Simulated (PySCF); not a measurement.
# PH3 (phosphine) at wB97X-V/6-31G

Aim: the vertical ionisation energy of PH3 (phosphine) at wB97X-V/6-31G, from 2 runs. 

The calculation is run with PySCF 2.14.0.

6 further runs of the same task are left out: 6 set aside as unsound or not needed.

**What was measured.**

NIST CCCBDB quotes, for the gas: dipole moment 0.58 D.

The runs below are set against these values where they give the same quantity.

### Step 1. Starting point

The species is PH3 (4 atoms), meant as a singlet with charge 0. As SMILES, `P`. Geometry: relaxed at PBE0-D4/def2-TZVP.

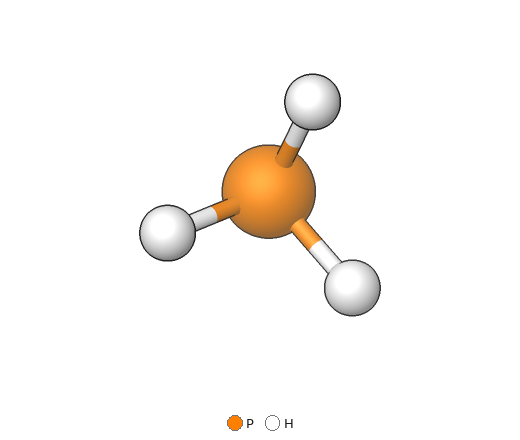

The structure, seen from a chosen angle (phosphorus orange, hydrogen white).

### Step 2. The energy at wB97X-V/6-31G

run.py

```python
from pyscf import gto, dft

mol = gto.M(
    atom='''
P      0.346000    -0.326500    -0.332800
H      0.630900    -0.034000     1.027000
H     -1.005500    -0.663000    -0.057200
H      0.028700     1.023500    -0.636900
''',
    basis='6-31g',
    charge=0,
    max_memory=1860,
    spin=0,
    verbose=3,
)

ks = dft.RKS(mol, xc='wb97x-v')
ks.grids.level = 5
ks.conv_tol = 1e-10
ks.nlcgrids.level = 1
ks.kernel()
if not ks.converged:
    ks = ks.newton().run(ks.mo_coeff, ks.mo_occ)

etot = ks.e_tot
print('E = %.10f Eh' % etot)
```

Started as:

```sh
$ OMP_NUM_THREADS=1 python run.py
```

What it wrote:

```text
converged SCF energy = -343.019030128809
E = -343.0190301288 Eh
```

Wall time 7.8 s (1 thread of Arm Neoverse V2, shared host); peak memory 0.18 GiB.

### Step 3. The doublet cation

geometry.xyz

```xyz
4

P      0.346000    -0.326500    -0.332800
H      0.630900    -0.034000     1.027000
H     -1.005500    -0.663000    -0.057200
H      0.028700     1.023500    -0.636900
```

calc.py

```python
from pyscf import gto, dft

system = gto.M(
    atom='geometry.xyz',
    max_memory=1860,
    spin=1,
    verbose=3,
    basis='6-31g',
    charge=1,
)

mf = dft.UKS(system, xc='wb97x-v')
mf.nlcgrids.level = 1
mf.grids.level = 5
mf.conv_tol = 1e-10
mf.kernel()
if not mf.converged:
    mf = mf.newton().run(mf.mo_coeff, mf.mo_occ)

energy = mf.e_tot
print(f'total energy: {energy:.8f} hartree')
```

Started as:

```sh
$ OMP_NUM_THREADS=1 python calc.py
```

What it wrote:

```text
WARN: HOMO -0.316587160446449 >= LUMO -0.31658716044645

converged SCF energy = -342.634547068078  <S^2> = 0.75080815  2S+1 = 2.000808
total energy: -342.63454707 hartree
```

Wall time 9.3 s (1 thread of Arm Neoverse V2, shared host); peak memory 0.19 GiB.

### Step 4. What came out

Level: wB97X-V/6-31G.

```
                                          quantity          value
                         singlet PH3: total energy  -343.01903 Eh
                        singlet PH3: dipole moment         1.49 D
                          singlet PH3: HOMO energy       -9.99 eV
                          singlet PH3: LUMO energy        3.50 eV
                        singlet PH3: HOMO–LUMO gap       13.50 eV
                      doublet cation: total energy  -342.63455 Eh
doublet cation: HOMO energy (highest over α and β)      -19.98 eV
 doublet cation: LUMO energy (lowest over α and β)      -10.97 eV
                              doublet cation: ⟨S²⟩          0.751
vertical ionisation energy (to the doublet cation)      10.462 eV
```

**Reading.** The vertical ionisation energy comes to 10.46 eV (241 kcal/mol). −ε(HOMO) before ionisation, 9.99 eV, is 0.47 eV below this ionisation energy. At wB97X-V/6-31G: Experiment gives 0.58 D for the dipole moment (NIST CCCBDB), so the computed value is 0.91 D (156 %) too high.
